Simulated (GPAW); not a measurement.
## Near-edge structure at the Cl K edge of CsGeCl3 (R3m)

Aim: the near-edge shape at the Cl K edge of CsGeCl3 (R3m), and what the core hole does to it.

Program: GPAW 26.7.0. Level of theory: X-ray absorption from dipole matrix elements to empty bands, plane-wave PAW LDA. Results are calculated unless marked as measured.

**1. Starting point**

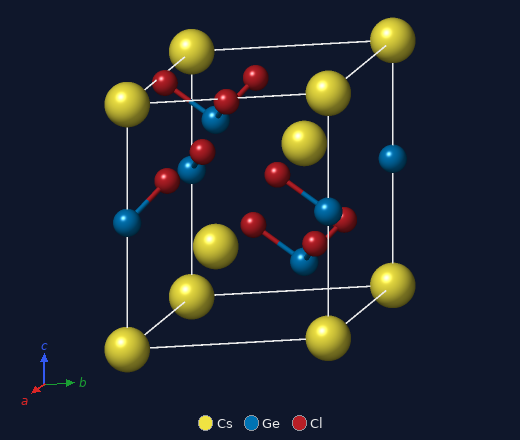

Start, viewed slightly off an axis; caesium yellow, germanium blue, chlorine red. This picture shows the conventional cell, with its axes. Bonds to atoms that aren't drawn are left out. Some periodic images of atoms are drawn too.

**2. The field without a hole**

A plain self-consistent run shows whether there is a gap, which decides the set-up of the core-hole run.

Contents of scf.py:

```python
import numpy as np
from ase import Atoms
from ase.parallel import parprint, paropen
from gpaw import GPAW, PW, FermiDirac, Mixer, MixerDif, setup_paths
from gpaw.test import gen
setup_paths.insert(0, '.')
gen('Cl', name='nch1s', xcname='LDA', corehole=(1, 0, 0), write_xml=True)
from gpaw.mpi import world
world.barrier()

atoms = Atoms('CsGeCl3',
    cell=[[3.84681639, 2.22096048, 3.17830053],
     [-3.84681639, 2.22096048, 3.17830053],
     [0, -4.44192096, 3.17830053]],
    scaled_positions=[[0.99840335, 0.99840335, 0.99840335],
     [0.51553315, 0.51553315, 0.51553315],
     [0.94863817, 0.49671267, 0.49671267],
     [0.49671267, 0.94863817, 0.49671267],
     [0.49671267, 0.49671267, 0.94863817]],
    pbc=True)
atoms.calc = calc = GPAW(legacy_gpaw=True, mode=PW(430, force_complex_dtype=True), xc='LDA', setups={2: 'nch1s'},
    kpts={'size': (5, 5, 5), 'gamma': True}, occupations=FermiDirac(0.05),
    charge=0, mixer=Mixer(0.1, 5, 50), maxiter=150,
    convergence={'density': 0.0001, 'eigenstates': 1e-6}, txt='scf.txt')
energy = atoms.get_potential_energy() + calc.get_reference_energy()
ef = calc.get_fermi_level()
out = dict(energy=energy, fermi=ef, forces=atoms.get_forces().tolist())
parprint(f'all-electron energy {energy:.4f} eV, Fermi level {ef:.4f} eV')
ev = np.array([[calc.get_eigenvalues(k, s) for k in range(len(calc.get_ibz_k_points()))] for s in range(calc.get_number_of_spins())])
out['homo'], out['lumo'], out['counts'] = ev[ev < ef].max(), ev[ev > ef].min(), sorted(set((ev < ef).sum((0, 2)).tolist()))
out['filled'] = (ev[:, 0] < ef).sum(1).tolist()
import json
with paropen('out.json', 'w') as f:
    json.dump(out, f)
```

Launch:

```console
$ OMP_NUM_THREADS=1 mpirun -n 4 gpaw python scf.py
```

Numbers of over 12 decimals in the logs are rounded to 6 here.

What it wrote:

```text
Input parameters:
  convergence: {density: 0.0001,
                eigenstates: 1e-06}
  kpts: {gamma: True,
         size: (5, 5, 5)}
  maxiter: 150
  mixer: {backend: pulay,
          beta: 0.1,
          method: separate,
          nmaxold: 5,
          weight: 50}
  mode: {ecut: 430.0,
         force_complex_dtype: True,
         name: pw}
  occupations: {fixmagmom: False,
                name: fermi-dirac,
                width: 0.05}
  setups: {2: nch1s}

Initialize ...

[... PAW data sets ...]

Reference energy: -306209.471884  # eV

Spin-paired calculation

[... convergence settings ...]
Symmetries present (total): 1
  [... symmetry matrices ...]

125 k-points: 5 x 5 x 5 Monkhorst-Pack grid
63 k-points in the irreducible part of the Brillouin zone
       k-points in crystal coordinates                weights
   0:     0.00000000    0.00000000    0.00000000          1/125
   1:     0.00000000    0.00000000    0.20000000          2/125
   2:     0.00000000    0.00000000    0.40000000          2/125
   3:     0.00000000    0.20000000   -0.40000000          2/125
   4:     0.00000000    0.20000000   -0.20000000          2/125
   5:     0.00000000    0.20000000    0.00000000          2/125
   6:     0.00000000    0.20000000    0.20000000          2/125
   7:     0.00000000    0.20000000    0.40000000          2/125
   8:     0.00000000    0.40000000   -0.40000000          2/125
   9:     0.00000000    0.40000000   -0.20000000          2/125
          ...
  62:     0.40000000    0.40000000    0.40000000          2/125

Wave functions: Plane wave expansion
  Cutoff energy: 430.000 eV
  Number of coefficients (min, max): 3275, 3313
  Pulay-stress correction: 0.000000 eV/Ang^3 (de/decut=0.000000)
  Using FFTW library
  Wavefunction extrapolation:
    Improved wavefunction reuse through dual PAW basis

Occupation numbers: Fermi-Dirac:
  width: 0.0500  # eV

Eigensolver
   Davidson(niter=2)

Densities:
  Coarse grid: 27*27*27 grid
  Fine grid: 54*54*54 grid
  Total Charge: 0.000000

Density mixing:
  Method: separate
  Backend: pulay
  Linear mixing parameter: 0.1
  old densities: 5
  Width of damping distribution: 1.1
  Damping of long wavelength oscillations: 50

[... Hamiltonian set-up ...]
Number of atoms: 5
Number of atomic orbitals: 21
Number of bands in calculation: 21
Number of valence electrons: 34
Bands to converge: occupied

... initialized

Initializing position-dependent things.

Density initialized from atomic densities
Creating initial wave functions:
  21 bands from LCAO basis set

            Cs

         Cl      Cl

           Cle

Atomic positions and initial magnetic moments

Positions:
   0 Cs    -0.000000    0.000000    9.519678    ( 0.0000,  0.0000,  0.0000)
   1 Ge     0.000000   -0.000000    4.915558    ( 0.0000,  0.0000,  0.0000)
   2 Cl     1.738474    1.003709    6.172461    ( 0.0000,  0.0000,  0.0000)
   3 Cl    -1.738474    1.003709    6.172461    ( 0.0000,  0.0000,  0.0000)
   4 Cl     0.000000   -2.007417    6.172461    ( 0.0000,  0.0000,  0.0000)

Unit cell:
           periodic     x           y           z      points  spacing
  1. axis:    yes    3.846816    2.220960    3.178301    27     0.2023
  2. axis:    yes   -3.846816    2.220960    3.178301    27     0.2023
  3. axis:    yes    0.000000   -4.441921    3.178301    27     0.2023

  Lengths:   5.461891   5.461891   5.461891
  Angles:   89.546228  89.546228  89.546228

Effective grid spacing dv^(1/3) = 0.2023

iter:   1   -19.999760
iter:   2   -19.841511   -1.74  -1.21
iter:   3   -19.572002   -1.98  -1.30
iter:   4   -19.547393   -2.57  -1.55
iter:   5   -19.535182   -2.84  -1.73
iter:   6   -19.533938c  -3.43  -2.30
iter:   7   -19.532057c  -4.15  -2.42
iter:   8   -19.531767c  -4.58  -2.80
iter:   9   -19.531764c  -5.39  -3.16
iter:  10   -19.531744c  -5.93  -3.27
iter:  11   -19.531747c  -5.75  -3.66
iter:  12   -19.531743c  -6.22c -3.67
iter:  13   -19.531742c  -7.67c -3.94
iter:  14   -19.531741c  -8.10c -4.03c

Converged after 14 iterations.

Dipole moment: (-0.000000, -0.000051, 18.598247) |e|*Ang

Energy contributions relative to reference atoms: (reference = -306209.471884)

Kinetic:        +15.628932
Potential:      -17.281283
External:        +0.000000
XC:             -17.820862
Entropy (-ST):   -0.000000
Local:           -0.058528
SIC:             +0.000000
--------------------------
Free energy:    -19.531741
Extrapolated:   -19.531741

Showing only first 2 kpts
 Kpt  Band  Eigenvalues  Occupancy
  0    15      0.07981    2.00000
  0    16      0.27301    2.00000
  0    17      5.79499    0.00000
  0    18      7.17773    0.00000

  1    15      0.05136    2.00000
  1    16      0.43351    2.00000
  1    17      6.18161    0.00000
  1    18      7.04747    0.00000

Fermi level: 3.50284

Gap: 2.689 eV
Transition (v -> c):
  (s=0, k=38, n=16, [0.40, -0.40, -0.40]) -> (s=0, k=58, n=17, [0.40, 0.40, -0.40])
Direct/indirect transitions are different
Direct gap: 2.689 eV
Transition at: (s=0, k=58, n=16, [0.40, 0.40, -0.40])

Forces in eV/Ang:
  0 Cs    0.00000   -0.00001   -0.00826
  1 Ge    0.00000   -0.00001   -0.14796
  2 Cl    0.05124    0.02957    0.04609
  3 Cl   -0.05124    0.02957    0.04609
  4 Cl    0.00000   -0.05908    0.04617
Scalar-relativistic atomic LDA calculation for Cl (Chlorine, Z=17)
Core hole in 1s state (1s occupation: 2.0)
450 radial gridpoints.
|------------------------------------------------|
|------------------------------------------------|
[... the atom generator's iteration count ...]

Energy contributions:
-------------------------
Kinetic:     +461.711596
XC:           -26.712365
Potential:   -895.068763
-------------------------
Total:       -460.069532

state      eigenvalue         ekin         rmax
-----------------------------------------------
1s^2.0 :  -100.742161   137.761138        0.060
2s^2.0 :    -9.249220    21.499282        0.363
2p^6.0 :    -7.042117    20.643037        0.301
3s^2.0 :    -0.760282     3.449200        1.278
3p^5.0 :    -0.319739     2.486826        1.424
-----------------------------------------------
(units: Bohr and Hartree)

Generating PAW setup
Kinetic energy of the core from tauc = 443.785911
Cutoffs:
rc(s)=1.500
rc(p)=1.500
rc(d)=1.500
rc(vbar)=1.350
rc(comp)=1.500
rc(nct)=1.500

Kinetic energy of the core states: 442.379064
Charge: 0.0
Core electrons: 10.0
Valence electrons: 7.0
Pseudo-core charge: 0.174518
Shape function alpha=4.444
Pseudo-electron charge 7.502891
state    eigenvalue         norm
--------------------------------
3s(2) :    -0.760282     1.143215
*s    :     0.239718
3p(5) :    -0.319739     1.008389
*p    :     0.680261
*d    :     0.000000
--------------------------------

Diagonalizing with gridspacing h=0.050

state   all-electron     PAW
-------------------------------
3s:      -0.760282    -0.760987
3p:      -0.319739    -0.320416
*d:                    0.046341
*f:                    0.076040
-------------------------------
all-electron energy -306229.0036 eV, Fermi level 3.5028 eV
```

The job ended after 16 s (4 MPI ranks of Intel Xeon Platinum 8488C (Sapphire Rapids), shared host; peak memory 0.22 GiB).

The mesh shows a gap of 2.69 eV, so the hole is first treated in a charged cell, without the excited electron.

**3. Spectrum without a core hole, Cl atom 3**

This cheap baseline ignores the attraction of the hole: it shows the absorber's empty states as they are in the ground state. The data set with a hole of occupation 0 only carries the core orbital.

The absorber has 1 Ge at 2.37 Å (terminal, site symmetry m).

Contents of xas.py:

```python
import numpy as np
from ase import Atoms
from ase.parallel import parprint, paropen
from gpaw import GPAW, PW, FermiDirac, Mixer, MixerDif, setup_paths
from gpaw.test import gen
setup_paths.insert(0, '.')
gen('Cl', name='nch1s', xcname='LDA', corehole=(1, 0, 0), write_xml=True)
from gpaw.mpi import world
world.barrier()

atoms = Atoms('CsGeCl3',
    cell=[[3.84681639, 2.22096048, 3.17830053],
     [-3.84681639, 2.22096048, 3.17830053],
     [0, -4.44192096, 3.17830053]],
    scaled_positions=[[0.99840335, 0.99840335, 0.99840335],
     [0.51553315, 0.51553315, 0.51553315],
     [0.94863817, 0.49671267, 0.49671267],
     [0.49671267, 0.94863817, 0.49671267],
     [0.49671267, 0.49671267, 0.94863817]],
    pbc=True)
atoms.calc = calc = GPAW(legacy_gpaw=True, mode=PW(430, force_complex_dtype=True), xc='LDA', setups={2: 'nch1s'},
    kpts={'size': (5, 5, 5), 'gamma': True}, occupations=FermiDirac(0.02),
    charge=0, mixer=Mixer(0.1, 5, 50), maxiter=150,
    convergence={'density': 0.0001, 'eigenstates': 1e-6}, txt='scf.txt')
energy = atoms.get_potential_energy() + calc.get_reference_energy()
ef = calc.get_fermi_level()
out = dict(energy=energy, fermi=ef, forces=atoms.get_forces().tolist())
parprint(f'all-electron energy {energy:.4f} eV, Fermi level {ef:.4f} eV')
ev = np.array([[calc.get_eigenvalues(k, s) for k in range(len(calc.get_ibz_k_points()))] for s in range(calc.get_number_of_spins())])
out['homo'], out['lumo'], out['counts'] = ev[ev < ef].max(), ev[ev > ef].min(), sorted(set((ev < ef).sum((0, 2)).tolist()))
out['filled'] = (ev[:, 0] < ef).sum(1).tolist()

from ase.units import Ha
from gpaw.xas import dipole_matrix_elements
nb = int(calc.get_number_of_electrons() / 2) + 100
top, nb = nb, nb + 8 + nb // 12
nscf = calc.fixed_density(kpts={'size': (4, 4, 4), 'gamma': True}, nbands=nb,
    convergence={'bands': top, 'eigenstates': 5e-3}, maxiter=60, txt='nscf.txt')
cell = atoms.cell.array
ops = [cell.T @ U.T @ np.linalg.inv(cell.T) for U in nscf.wfs.kd.symmetry.op_scc]
filled = [17]  # bands filled in the ground state, by spin
E = np.arange(-25, 34, 0.1)
fwhm = np.interp(E, [4, 25], [0.9, 3.5])
Y, X, zero, highest = 0, 0, 1e9, 1e9
for spin in range(nscf.get_number_of_spins()):
    wfs = nscf.wfs
    mine = wfs.bd.get_slice()  # this rank's bands
    A = dipole_matrix_elements(wfs.setups[2])
    eps = np.zeros((wfs.kd.nibzkpts, nb))
    d = np.zeros((3, A.shape[1], wfs.kd.nibzkpts, nb), complex)
    for kpt in wfs.kpt_u:
        if kpt.s == spin and 2 in kpt.P_ani:
            eps[kpt.k, mine] = kpt.eps_n * Ha
            d[:, :, kpt.k, mine] = (kpt.weight * wfs.nspins / 2) ** 0.5 * np.inner(A, kpt.P_ani[2])
    world.sum(eps)
    world.sum(d)
    T = np.einsum('amkn,bmkn->abkn', d, d.conj()).real
    T = sum(np.einsum('ai,ijkn,bj->abkn', R, T, R) for R in ops) / len(ops)
    empty = np.ones_like(eps, bool) & (np.arange(nb) >= filled[spin])
    zero, highest = min(zero, eps[empty].min()), min(highest, eps[:, top - 1].min())
    lines = [(eps, T, empty)] if spin == 0 else lines + [(eps, T, empty)]
for eps, T, empty in lines:
    f = np.einsum('aakn->akn', T).reshape(3, -1)
    x = eps.ravel() - zero
    w = np.interp(x, E, fwhm) / 2.35482
    g = np.exp(-0.5 * ((E[:, None] - x) / w) ** 2) / (w * (2 * np.pi) ** 0.5)
    Y = Y + (f * empty.ravel()) @ g.T
    X = X + (f * ~empty.ravel()) @ g.T
out.update(E=E.round(2).tolist(), xas=Y.tolist(), xes=X.tolist(), zero=zero, valid=highest - zero, nk=len(eps), nb=nb)
for i in range(0, len(E), 10):
    parprint(f'{E[i]:7.2f}', *(f'{v:10.3e}' for v in Y[:, i]))
import json
with paropen('out.json', 'w') as f:
    json.dump(out, f)
```

Launch:

```console
$ OMP_NUM_THREADS=1 mpirun -n 4 gpaw python xas.py
```

What it wrote:

```text
Input parameters:
  convergence: {density: 0.0001,
                eigenstates: 1e-06}
  kpts: {gamma: True,
         size: (5, 5, 5)}
  maxiter: 150
  mixer: {backend: pulay,
          beta: 0.1,
          method: separate,
          nmaxold: 5,
          weight: 50}
  mode: {ecut: 430.0,
         force_complex_dtype: True,
         name: pw}
  occupations: {fixmagmom: False,
                name: fermi-dirac,
[...]
*p    :     0.680261
*d    :     0.000000
--------------------------------

Diagonalizing with gridspacing h=0.050

state   all-electron     PAW
-------------------------------
3s:      -0.760282    -0.760987
3p:      -0.319739    -0.320416
*d:                    0.046341
*f:                    0.076040
-------------------------------
all-electron energy -306229.0036 eV, Fermi level 3.5028 eV
[...]
32.00  1.784e-06  1.768e-06  1.928e-06
  33.00  1.684e-06  1.698e-06  1.840e-06
[key lines of the parts left out:]
Converged after 14 iterations.
Dipole moment: (-0.000000, -0.000051, 18.598247) |e|*Ang
Free energy:    -19.531741
Fermi level: 3.50284
```

It took 49 s on 4 MPI ranks; peak memory 0.38 GiB.

The Cl K spectrum, Cl atom 3, no core hole (energy from the lowest empty level; intensity scaled to a mean of 1 over the first 20 eV; polarised curves are means over the symmetry-equivalent atoms):

```
E (eV)  isotropic  ε ⊥ c  ε ∥ c
  -2.0       0.00   0.00   0.00
  -0.5       0.04   0.04   0.04
   1.0       0.52   0.53   0.49
   2.5       1.30   1.26   1.37
   4.0       1.60   1.70   1.40
   5.5       1.08   1.09   1.07
   7.0       0.70   0.70   0.70
   8.5       0.53   0.53   0.53
  10.0       0.78   0.80   0.73
  11.5       0.79   0.82   0.74
  13.0       0.91   0.89   0.93
  14.5       1.19   1.12   1.34
  16.0       1.15   1.12   1.20
  17.5       0.90   0.90   0.88
  19.0       0.92   0.94   0.89
  20.5       0.98   1.01   0.92
  22.0       1.00   1.02   0.96
  23.5       0.92   0.93   0.91
  25.0       0.90   0.90   0.90
  26.5       0.97   0.95   1.01
  28.0       1.05   1.01   1.13
  29.5       1.04   1.00   1.11
  31.0       0.92   0.90   0.97
```

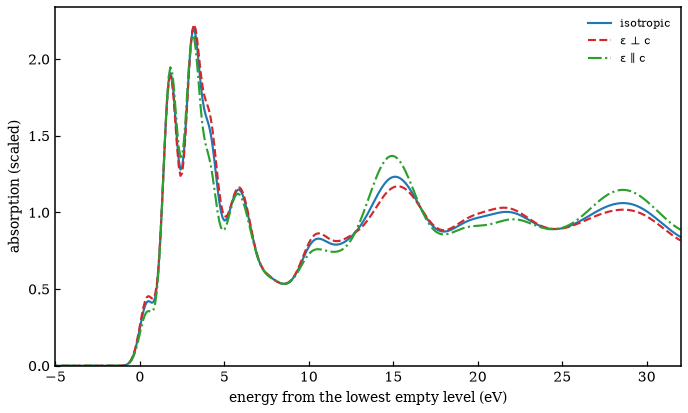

The Cl K edge, Cl atom 3, no core hole: main maxima at 1.8, 3.2 and 15.1 eV.

Main maxima below 24 eV (height): 1.8 eV (1.91), 3.2 eV (2.20), 5.8 eV (1.15), 15.1 eV (1.23) and 21.7 eV (1.00). A K edge sees empty p states on the absorber.

The same matrix elements for filled bands give the Cl K emission of Cl atom 3 (ground-state approximation; energy from the lowest empty level, largest value 1):

```
E (eV)  emission
 -24.0      0.00
 -22.5      0.00
 -21.0      0.00
 -19.5      0.00
 -18.0      0.00
 -16.5      0.00
 -15.0      0.00
 -13.5      0.00
 -12.0      0.00
 -10.5      0.03
  -9.0      0.01
  -7.5      0.04
  -6.0      0.36
  -4.5      0.95
  -3.0      0.10
  -1.5      0.00
   0.0      0.00
   1.5      0.00
   3.0      0.00
```

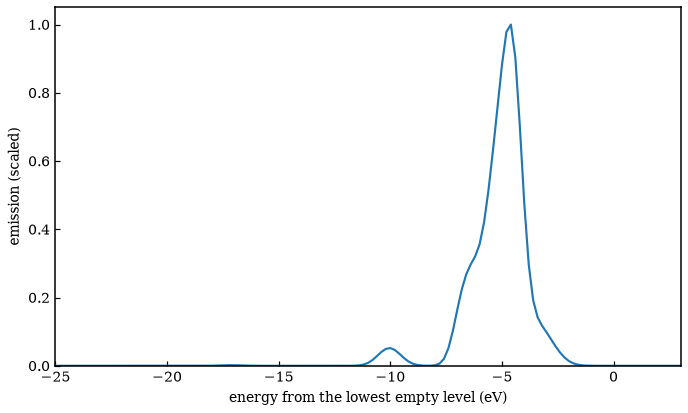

X-ray emission from the filled bands.

Emission maxima: -4.6 eV (1.00).

**4. Reference energy of the cell**

The photon energy needs a difference of total energies, so the cell and mesh of the coming hole run are first run without a hole.

scf.py: that of step 2 with these lines changed.

```diff
@@ -21,3 +21,3 @@
 atoms.calc = calc = GPAW(legacy_gpaw=True, mode=PW(430, force_complex_dtype=True), xc='LDA', setups={2: 'nch1s'},
-    kpts={'size': (5, 5, 5), 'gamma': True}, occupations=FermiDirac(0.05),
+    kpts={'size': (4, 4, 4), 'gamma': True}, occupations=FermiDirac(0.02),
     charge=0, mixer=Mixer(0.1, 5, 50), maxiter=150,
```

Launch:

```console
$ OMP_NUM_THREADS=1 mpirun -n 4 gpaw python scf.py
```

What it wrote:

```text
Input parameters:
  convergence: {density: 0.0001,
                eigenstates: 1e-06}
  kpts: {gamma: True,
         size: (4, 4, 4)}
  maxiter: 150
  mixer: {backend: pulay,
          beta: 0.1,
          method: separate,
          nmaxold: 5,
          weight: 50}
  mode: {ecut: 430.0,
         force_complex_dtype: True,
         name: pw}
  occupations: {fixmagmom: False,
                name: fermi-dirac,
[...]
3s(2) :    -0.760282     1.143215
*s    :     0.239718
3p(5) :    -0.319739     1.008389
*p    :     0.680261
*d    :     0.000000
--------------------------------

Diagonalizing with gridspacing h=0.050

state   all-electron     PAW
-------------------------------
3s:      -0.760282    -0.760987
3p:      -0.319739    -0.320416
*d:                    0.046341
*f:                    0.076040
-------------------------------
all-electron energy -306228.9873 eV, Fermi level 3.5639 eV
[key lines of the parts left out:]
Converged after 14 iterations.
Dipole moment: (-0.000000, -0.000051, 18.600005) |e|*Ang
Free energy:    -19.515395
Fermi level: 3.56386
```

Run time: 11 s. Hardware: 4 MPI ranks; peak memory 0.22 GiB.

Reference energy: -306228.987 eV with the cores included.

(Continued in part 2 of 3.)

[Banner, clock and machine lines of the logs are left out without a mark of their own.]

[Logs are printed without paths, hosts, clocks, repeated set-up lines and the standing remarks that a program may print on its own settings, such as how far it seeks lower states.]

[Hosts, paths, dates, database ids (printed as entryN), source tags and the programs' standing remarks are cut or masked in the printed files.]

[Lists of maxima count a maximum above −3 eV only where it reaches 4 % of the highest in the window and stands out from its surroundings by 2 % of it (1.5 % where it reaches 55 %); shoulders and weaker maxima are passed over, and of the rest the first, up to two pre-edge ones and the few strongest are named.]
